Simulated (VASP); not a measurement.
# Neighbours in GdRh₂Si₂, shell by shell

GdRh₂Si₂, tetragonal, space group I4/mmm (No. 139), a = 3.984 Å and c = 9.850 Å. The picture shows the structure after relaxing cell and atoms with LDA+U in VASP.

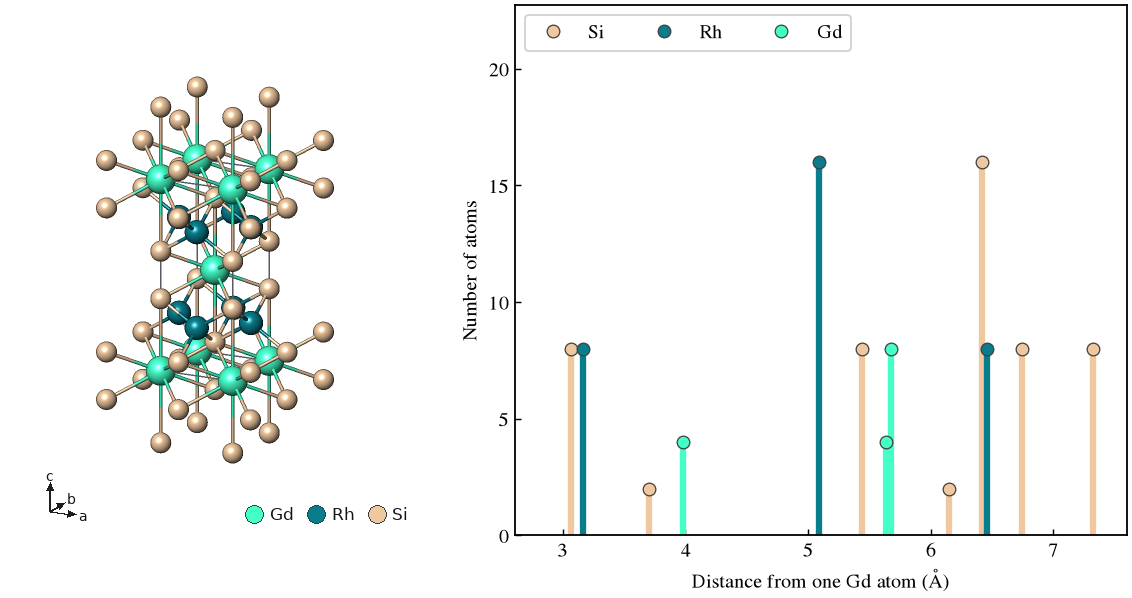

Counting outward from one Gd, the atoms come in shells: 8 Si at 3.07 Å, 8 Rh at 3.17 Å, 2 Si at 3.70 Å and 4 Gd at 3.98 Å. These are the distances at which a pair distribution function of the crystal peaks. The nearest other Gd atoms lie 3.98 Å away, 1.30 times as far as the first shell.

| distance (Å) | element | atoms |
| --- | --- | --- |
| 3.070 | Si | 8 |
| 3.167 | Rh | 8 |
| 3.704 | Si | 2 |
| 3.984 | Gd | 4 |
| 5.090 | Rh | 16 |
| 5.440 | Si | 8 |
| 5.634 | Gd | 4 |
| 5.674 | Gd | 8 |
| 6.146 | Si | 2 |
| 6.417 | Si | 16 |
| 6.464 | Rh | 8 |
| 6.743 | Si | 8 |
| 7.324 | Si | 8 |

The run (VASP, cell relaxation, LDA+U, spin-polarised, GdSi2Rh2, 5 atoms, k-mesh 7×7×7, cutoff 450 eV) took 4.5 min on 4 MPI ranks of Intel Xeon Platinum 8259CL at 2.50GHz (Skylake/Cascade Lake), shared host.
